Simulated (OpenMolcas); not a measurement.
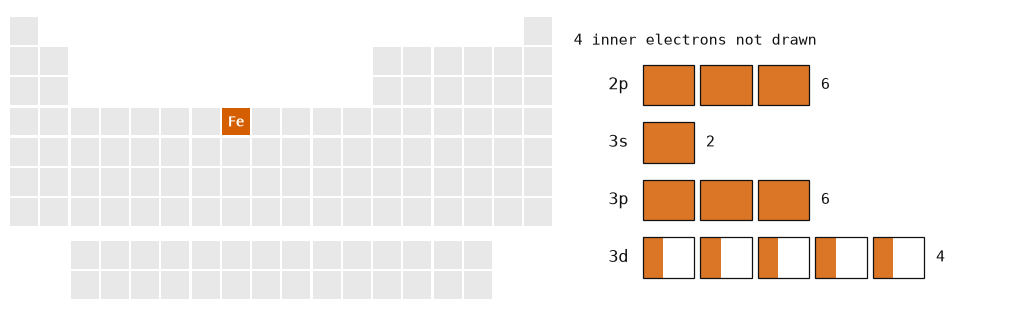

Left, the place of iron in the periodic table; right, the outer shells of the leading configuration of the lowest level: a box for each of the 2l + 1 orbitals, shaded by the share of the shell that is filled, with the electron count at the right.

Run report: Fe⁴⁺, multiconfigurational calculation (part 1 of 2)

System: Fe⁴⁺, among 4 point charges of −2 e at 2 Å, square (D4h), whose field is part of the energies.
Method: state-averaged CASSCF, active space 4 electrons in the shell 3d, basis ANO-RCC-VDZP, DKH2 scalar Hamiltonian, spin-orbit coupling by RASSI with atomic mean-field integrals (OpenMolcas).

### The input
```
&GATEWAY
Coord
1

Fe 0.0 0.0 0.0
Basis=ANO-RCC-VDZP
Group=XYZ
NoMove
AngMom=0.0 0.0 0.0
AMFI
XField
2 Angstrom 0
2.000000 0.000000 0.000000 -2.000000
0.000000 2.000000 0.000000 -2.000000
&SEWARD
&RASSCF
FileOrb=start.orb
Symmetry=1
Spin=5
nActEl=4 0 0
Inactive=3 6
Ras2=5 0
CIRoot=5 5 1
SDav=5
CIMx=300
Iter=120 100
PrWF=0.3
OrbListing=Nothing
MaxOrb=0
>>> COPY $Project.JobIph JOB001
&RASSCF
FileOrb=start.orb
Symmetry=1
Spin=3
nActEl=4 0 0
Inactive=3 6
Ras2=5 0
CIRoot=45 45 1
SDav=45
CIMx=300
Iter=120 100
PrWF=0.3
OrbListing=Nothing
MaxOrb=0
>>> COPY $Project.JobIph JOB002
&RASSCF
FileOrb=start.orb
Symmetry=1
Spin=1
nActEl=4 0 0
Inactive=3 6
Ras2=5 0
CIRoot=50 50 1
SDav=50
CIMx=300
Iter=120 100
PrWF=0.3
OrbListing=Nothing
MaxOrb=0
>>> COPY $Project.JobIph JOB003
&RASSI
NrOfJobIphs=3 5 45 50
1 2 3 4 5
1 2 3 4 5 6 7 8 9 10 11 12 13 14 15 16 17 18 19 20 21 22 23 24 25 26 27
28 29 30 31 32 33 34 35 36 37 38 39 40 41 42 43 44 45
1 2 3 4 5 6 7 8 9 10 11 12 13 14 15 16 17 18 19 20 21 22 23 24 25 26 27
28 29 30 31 32 33 34 35 36 37 38 39 40 41 42 43 44 45 46 47 48 49 50
IphNames
JOB001
JOB002
JOB003
EJob
SpinOrbit
DIPRint=1.0
SOCoupling=1000.0
Subsets=2
Property=9
'ANGMOM' 1 'ANGMOM' 2 'ANGMOM' 3 'MLTPL  1' 1 'MLTPL  1' 2 'MLTPL  1' 3
'AMFI' 1 'AMFI' 2 'AMFI' 3
SOProperty=3
'ANGMOM' 1 'ANGMOM' 2 'ANGMOM' 3
```

The file start.orb holds starting orbitals from an earlier step. A driver script formed the levels outside the program, from RASSI's spin-orbit matrix and the active-space energies, averaged over the components of each term or state.

Run as:
```bash
OMP_NUM_THREADS=1 MOLCAS_MEM=1689 MOLCAS_PROJECT=a pymolcas a.inp > a.log  # once for each step of the input, in one work folder
```

### The program's output (extracts)
```
--- SEWARD ---
Basis set label: FE.ANO-RCC...5S4P2D1F.

      Electronic valence basis set:
      ------------------
      Associated Effective Charge  26.000000 au
      Associated Actual Charge     26.000000 au
      Nuclear Model: Point charge

      Shell  nPrim  nBasis  Cartesian Spherical Contaminant
         s      21       5        X
         p      15       4        X
         d      10       2                 X
         f       6       1                 X
                  Relativistic Douglas-Kroll-Hess integrals:
                    - DKH order of Hamiltonian: 2
                    - DKH order of Properties : 0
                  Atomic mean-field integrals
--- RASSCF ---
Wave function specifications:
      -----------------------------

      Number of closed shell electrons          18
      Number of electrons in active shells       4
      Max number of holes in RAS1 space          0
      Max nr of electrons in RAS3 space          0
      Number of inactive orbitals                9
      Number of active orbitals                  5
      Number of secondary orbitals              20
      Spin quantum number                      2.0
      State symmetry                             1
Orbital specifications:
      -----------------------

      Symmetry species                           1   2
                                                ag  au
      Frozen orbitals                            0   0
      Inactive orbitals                          3   6
      Active orbitals                            5   0
      RAS1 orbitals                              0   0
      RAS2 orbitals                              5   0
      RAS3 orbitals                              0   0
      Secondary orbitals                         7  13
      Deleted orbitals                           0   0
      Number of basis functions                 15  19
      Number of CSFs                             5
      Number of root(s) required                 5
      Iter CI   SX   CI       RASSCF       Energy    max ROT     max BLB   max BLB  Level Ln srch  Step   QN
          iter iter root      energy       change     param      element    value   shift minimum  type update
 Nr of preliminary CI iterations:   1
      Total energies have been shifted. Add                -1000.00 au
        1   1    7    0  -275.37600539    0.00E+00  -2.43E-01*   4  10 2 -6.66E-01*  0.00   0.00    SX    NO
        2   1    7    0  -275.95076406   -5.75E-01* -3.05E-02    6  12 2  2.45E-01*  0.00   0.00    SX    NO
        3   1    6    0  -275.96669867   -1.59E-02* -2.38E-02    4  10 2 -3.87E-02*  0.00   0.00    SX    NO
        4   1    6    0  -275.96850265   -1.80E-03* -1.05E-02    6  12 2  2.41E-02*  0.00   0.00    SX    NO
        5   1    6    0  -275.96888130   -3.79E-04*  3.49E-03    4  10 2 -1.09E-02*  0.00   0.67    QN   YES
        6   1    5    0  -275.96900161   -1.20E-04* -3.36E-04    6  10 1 -2.18E-04*  0.00   1.02    QN   YES
        7   1    4    0  -275.96900171   -9.89E-08*  1.28E-04    6  10 1  1.32E-04*  0.00   0.71    QN   YES
        8   1    3    0  -275.96900174   -2.50E-08* -4.55E-06    6  12 2  7.44E-06   0.00   0.97    QN   YES
        9   1    2    0  -275.96900174   -7.69E-11  -3.11E-07    5  11 2 -5.93E-07   0.00   0.93    QN   YES
      Convergence after  9 iterations
       10   1    2    0  -275.96900174    2.27E-13  -3.11E-07    6   9 1  1.04E-07   0.00   0.93    QN   YES
      Natural orbitals and occupation numbers for root  1
      sym 1:   1.000000   1.000000   1.000000   1.000000  -0.000000
      Natural orbitals and occupation numbers for root  2
      sym 1:   0.000000   1.000000   1.000000   1.000000   1.000000
      Natural orbitals and occupation numbers for root  3
      sym 1:   1.000000   1.000000   1.000000  -0.000000   1.000000
::    RASSCF root number  1 Total energy:  -1275.99457752
::    RASSCF root number  2 Total energy:  -1275.98536710
::    RASSCF root number  3 Total energy:  -1275.95748390
::    RASSCF root number  4 Total energy:  -1275.95748390
::    RASSCF root number  5 Total energy:  -1275.95009627
--- RASSCF ---
Wave function specifications:
      -----------------------------

      Number of closed shell electrons          18
      Number of electrons in active shells       4
      Max number of holes in RAS1 space          0
      Max nr of electrons in RAS3 space          0
      Number of inactive orbitals                9
      Number of active orbitals                  5
      Number of secondary orbitals              20
      Spin quantum number                      1.0
      State symmetry                             1
Orbital specifications:
      -----------------------

      Symmetry species                           1   2
                                                ag  au
      Frozen orbitals                            0   0
      Inactive orbitals                          3   6
      Active orbitals                            5   0
      RAS1 orbitals                              0   0
      RAS2 orbitals                              5   0
      RAS3 orbitals                              0   0
      Secondary orbitals                         7  13
      Deleted orbitals                           0   0
      Number of basis functions                 15  19
      Number of CSFs                            45
      Number of root(s) required                45
      Iter CI   SX   CI       RASSCF       Energy    max ROT     max BLB   max BLB  Level Ln srch  Step   QN
          iter iter root      energy       change     param      element    value   shift minimum  type update
 Nr of preliminary CI iterations:   1
      Total energies have been shifted. Add                -1000.00 au
        1   1    5    0  -275.78242631    0.00E+00  -1.51E-02    6  13 1 -1.71E-02*  0.00   0.00    SX    NO
        2   1    6    0  -275.78324750   -8.21E-04* -5.21E-03    6  10 2 -1.42E-02*  0.00   0.00    SX    NO
        3   1    5    0  -275.78335556   -1.08E-04* -2.66E-03    6  10 2  5.57E-03*  0.00   0.00    SX    NO
        4   1    5    0  -275.78337885   -2.33E-05* -1.26E-03    5  11 2 -2.71E-03*  0.00   0.00    SX    NO
        5   1    5    0  -275.78338412   -5.27E-06* -4.06E-04    5  11 2  1.28E-03*  0.00   0.68    QN   YES
        6   1    4    0  -275.78338567   -1.55E-06*  2.11E-05    6  10 1  1.43E-05   0.00   1.00    QN   YES
        7   1    4    0  -275.78338567   -2.49E-10   6.89E-06    6  10 1 -6.90E-06   0.00   0.68    QN   YES
      Convergence after  7 iterations
        8   1    4    0  -275.78338567   -7.73E-11   6.89E-06    4   9 2  1.53E-08   0.00   0.68    QN   YES
      Natural orbitals and occupation numbers for root  1
      sym 1:   0.059582   0.971133   0.969487   0.971133   1.028666
      Natural orbitals and occupation numbers for root  2
      sym 1:   0.095420   0.993164   1.044727   0.882708   0.983982
      Natural orbitals and occupation numbers for root  3
      sym 1:   0.095420   0.882708   1.044727   0.993164   0.983982
::    RASSCF root number  1 Total energy:  -1275.86605228
::    RASSCF root number  2 Total energy:  -1275.86531061
::    RASSCF root number  3 Total energy:  -1275.86531061
::    RASSCF root number  4 Total energy:  -1275.86337079
::    RASSCF root number  5 Total energy:  -1275.85761583
::    RASSCF root number  6 Total energy:  -1275.85761583
::    RASSCF root number  7 Total energy:  -1275.85701508
::    RASSCF root number  8 Total energy:  -1275.85684701
::    RASSCF root number  9 Total energy:  -1275.85434492
::    RASSCF root number 10 Total energy:  -1275.84338411
::    RASSCF root number 11 Total energy:  -1275.84329305
::    RASSCF root number 12 Total energy:  -1275.84329305
::    RASSCF root number 13 Total energy:  -1275.83705007
::    RASSCF root number 14 Total energy:  -1275.83705007
::    RASSCF root number 15 Total energy:  -1275.83670116
::    RASSCF root number 16 Total energy:  -1275.83625811
::    RASSCF root number 17 Total energy:  -1275.83625811
::    RASSCF root number 18 Total energy:  -1275.83530841
::    RASSCF root number 19 Total energy:  -1275.82458982
::    RASSCF root number 20 Total energy:  -1275.82243231
::    RASSCF root number 21 Total energy:  -1275.82205230
::    RASSCF root number 22 Total energy:  -1275.82205230
::    RASSCF root number 23 Total energy:  -1275.81914385
::    RASSCF root number 24 Total energy:  -1275.81914385
::    RASSCF root number 25 Total energy:  -1275.81717828
::    RASSCF root number 26 Total energy:  -1275.81209986
::    RASSCF root number 27 Total energy:  -1275.80975137
::    RASSCF root number 28 Total energy:  -1275.80740768
::    RASSCF root number 29 Total energy:  -1275.80430412
::    RASSCF root number 30 Total energy:  -1275.80430412
--- RASSCF ---
Wave function specifications:
      -----------------------------

      Number of closed shell electrons          18
      Number of electrons in active shells       4
      Max number of holes in RAS1 space          0
      Max nr of electrons in RAS3 space          0
      Number of inactive orbitals                9
      Number of active orbitals                  5
      Number of secondary orbitals              20
      Spin quantum number                      0.0
      State symmetry                             1
Orbital specifications:
      -----------------------

      Symmetry species                           1   2
                                                ag  au
      Frozen orbitals                            0   0
      Inactive orbitals                          3   6
      Active orbitals                            5   0
      RAS1 orbitals                              0   0
      RAS2 orbitals                              5   0
      RAS3 orbitals                              0   0
      Secondary orbitals                         7  13
      Deleted orbitals                           0   0
      Number of basis functions                 15  19
      Number of CSFs                            50
      Number of root(s) required                50
      Iter CI   SX   CI       RASSCF       Energy    max ROT     max BLB   max BLB  Level Ln srch  Step   QN
          iter iter root      energy       change     param      element    value   shift minimum  type update
 Nr of preliminary CI iterations:   1
      Total energies have been shifted. Add                -1000.00 au
        1   1    6    0  -275.69106471    0.00E+00  -7.31E-03    6  13 1 -8.32E-03*  0.00   0.00    SX    NO
        2   1    6    0  -275.69127905   -2.14E-04* -2.50E-03    6  10 2 -7.29E-03*  0.00   0.00    SX    NO
        3   1    5    0  -275.69130627   -2.72E-05* -1.27E-03    6  10 2  2.78E-03*  0.00   0.00    SX    NO
        4   1    5    0  -275.69131204   -5.77E-06* -5.92E-04    6  10 2 -1.35E-03*  0.00   0.00    SX    NO
        5   1    5    0  -275.69131331   -1.27E-06* -1.90E-04    6  10 2  6.29E-04*  0.00   0.68    QN   YES
        6   1    3    0  -275.69131368   -3.62E-07*  5.84E-06    6  10 1  3.94E-06   0.00   1.00    QN   YES
        7   1    3    0  -275.69131368   -2.14E-11   1.80E-06    6  10 1 -1.73E-06   0.00   0.70    QN   YES
      Convergence after  7 iterations
        8   1    3    0  -275.69131368   -5.46E-12   1.80E-06    4   9 2  1.38E-08   0.00   0.70    QN   YES
      Natural orbitals and occupation numbers for root  1
      sym 1:   0.212729   1.159537   0.659253   1.159537   0.808945
      Natural orbitals and occupation numbers for root  2
      sym 1:   0.110247   1.171627   0.728699   0.994132   0.995296
      Natural orbitals and occupation numbers for root  3
      sym 1:   0.110247   1.171627   0.995296   0.994132   0.728699
::    RASSCF root number  1 Total energy:  -1275.80947663
::    RASSCF root number  2 Total energy:  -1275.80849432
::    RASSCF root number  3 Total energy:  -1275.80849432
::    RASSCF root number  4 Total energy:  -1275.80715906
::    RASSCF root number  5 Total energy:  -1275.79833313
::    RASSCF root number  6 Total energy:  -1275.79589762
::    RASSCF root number  7 Total energy:  -1275.79589762
::    RASSCF root number  8 Total energy:  -1275.79230430
::    RASSCF root number  9 Total energy:  -1275.79198237
::    RASSCF root number 10 Total energy:  -1275.78418268
::    RASSCF root number 11 Total energy:  -1275.78400638
::    RASSCF root number 12 Total energy:  -1275.78400638
::    RASSCF root number 13 Total energy:  -1275.78378869
::    RASSCF root number 14 Total energy:  -1275.77844092
::    RASSCF root number 15 Total energy:  -1275.77700238
::    RASSCF root number 16 Total energy:  -1275.77700238
::    RASSCF root number 17 Total energy:  -1275.77676102
::    RASSCF root number 18 Total energy:  -1275.77543606
::    RASSCF root number 19 Total energy:  -1275.77277670
::    RASSCF root number 20 Total energy:  -1275.77277670
::    RASSCF root number 21 Total energy:  -1275.76862320
::    RASSCF root number 22 Total energy:  -1275.76849134
::    RASSCF root number 23 Total energy:  -1275.75294468
::    RASSCF root number 24 Total energy:  -1275.73677522
::    RASSCF root number 25 Total energy:  -1275.73677522
::    RASSCF root number 26 Total energy:  -1275.73459485
::    RASSCF root number 27 Total energy:  -1275.73402293
::    RASSCF root number 28 Total energy:  -1275.72859361
::    RASSCF root number 29 Total energy:  -1275.71286560
::    RASSCF root number 30 Total energy:  -1275.70368795
```

(Continued in part 2.) Outcome of the run: converged.

Run time: the OpenMolcas run behind this took 23 s of wall time on one thread of Arm Neoverse V1. The host was shared with other jobs, which can slow a run.
